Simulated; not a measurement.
# CH2+ (doublet): inputs that go wrong at distance C1–H2 = 1.725 Å

2 inputs are run for CH2+ (doublet) as typed; the log has to tell whether the result can be used and what must change.

Program: an electronic-structure code, Gaussian basis. Level of theory: the settings change from run to run. These are calculated values, not measurements.

19 further runs of the same task are left out: 14 that didn't finish, 5 set aside as unsound or not needed.

### Step 1. What is computed

The geometry derives from a PBE0/def2-TZVP stationary point (not a proven minimum). One bond is set to the value named and the two fragments are kept rigid.

3 atoms, charge 1, spin multiplicity 2.

Atoms are counted from 1 here; the program's logs count them from 0.

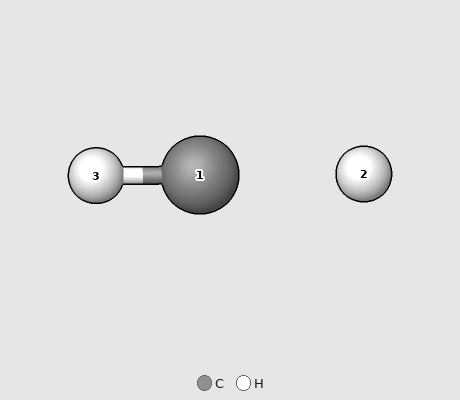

The structure; carbon grey, hydrogen white; atoms are numbered from 1 in the order of the file.

### Step 2. Try 1

Contents of in.yaml:

```yaml
crystal:
  periodic: [false, false, false]
  atoms:
    - {symbol: C, position_ang: [0.000000, 0.000000, 0.210488]}
    - {symbol: H, position_ang: [0.000000, 0.000000, -1.514512]}
    - {symbol: H, position_ang: [0.000000, 0.000000, 1.304025]}
basis:
  gaussian: {orbitals: def2-SVP}
total_charge: 1
magnetization: {spin_polarized: false, initial_magnetization: 1}
correlation: {method: sc_nevpt2, electrons: outside_noble_gas, active_space: {window: {electrons: 1, orbitals: 4}}}
scf: {lower_state_search: light}
output: {forces: true}
```

Command:

```console
dft run in.yaml --threads 1 --pin off --events-out ev --progress --plain --max-ram 2393MiB
```

The program printed:

```text
Functional definition: HF
  name "HF"
  cite "Fock, Z. Phys. 61, 126 (1930) doi:10.1007/BF01340294"
  parent pbe
  exchange = exact_x
  correlation = 0
250 factors; integrals over basis functions are off by at most 1.8e-3 eV
mean field evaluation 1: about -1044.9667 eV, gradient 9.8e0 eV
mean field evaluation 2: about -1044.9667 eV, gradient 9.8e0 eV
mean field evaluation 4: about -1045.4518 eV, gradient 8.0e-1 eV
mean field evaluation 8: about -1045.4553 eV, gradient 5.4e-5 eV
mean field evaluation 16: about -1045.4553 eV, gradient 4.9e-5 eV
mean field -1045.45526987 eV, -38.4197725328 hartree, gradient 1.0e-6 eV, S^2 0.750000; 2 other end points of the search recorded, 0 dependent functions left out
reference -1045.45526987 eV, -38.4197725328 hartree; 4, 3 occupied and 20, 21 virtual orbitals, 250 factors
state -1045.45526987 eV, -38.4197725328 hartree
state -1045.45526987 eV, -38.4197725328 hartree; corrected -1047.82005341 eV, -38.5066767250 hartree
WARN: 3 active orbitals are nearly empty or full. The corrections depend on them more than the energy does, and are more stable in an active space without them
the calculation of the forces begins
Error: an active orbital is full or empty, and SC-NEVPT2 has no forces then: leave it out of the active space
```

Wall time 0.18 s (1 thread of Intel Xeon at 2.60GHz, shared host).

Diagnosis: The run stopped with an error. It says: «an active orbital is full or empty, and SC-NEVPT2 has no forces then: leave it out of the active space». Cure: drop the forces, or choose an active space whose orbitals are all partly filled.

### Step 3. Try 2

Contents of in.yaml:

```yaml
crystal:
  periodic: [false, false, false]
  atoms:
    - {symbol: C, position_ang: [0.000000, 0.000000, 0.210488]}
    - {symbol: H, position_ang: [0.000000, 0.000000, -1.514512]}
    - {symbol: H, position_ang: [0.000000, 0.000000, 1.304025]}
basis:
  gaussian: {orbitals: 6-31G, point_charges: [{charge: -0.50, position_ang: [3.876, 0.575, 0.761]}]}
total_charge: 1
magnetization: {spin_polarized: false, initial_magnetization: 1}
hamiltonian: {xc: {name: B3LYP}}
correlation: {method: sc_nevpt2, electrons: valence}
output: {forces: true}
```

Launched as before.

The program printed:

```text
Error: this correlation method needs an active space: name one as the reference
```

Wall time 0.03 s (1 thread of Intel Xeon at 2.60GHz, shared host).

Diagnosis: The run was refused. This method needs an active space and has none. To mend it, add an active_space block.

### Step 4. How the runs ended

```csv
try,level,ended,cause,time
1,"NEVPT2(1,4)/def2-SVP",stopped by an error,"an active orbital is full or empty, and SC-NEVPT2 has no forces then: leave it out of the active space",0.18 s
2,'sc_nevpt2'/6-31G,refused,this method needs an active space and has none,0.03 s
```

1 stopped by an error, 1 refused.
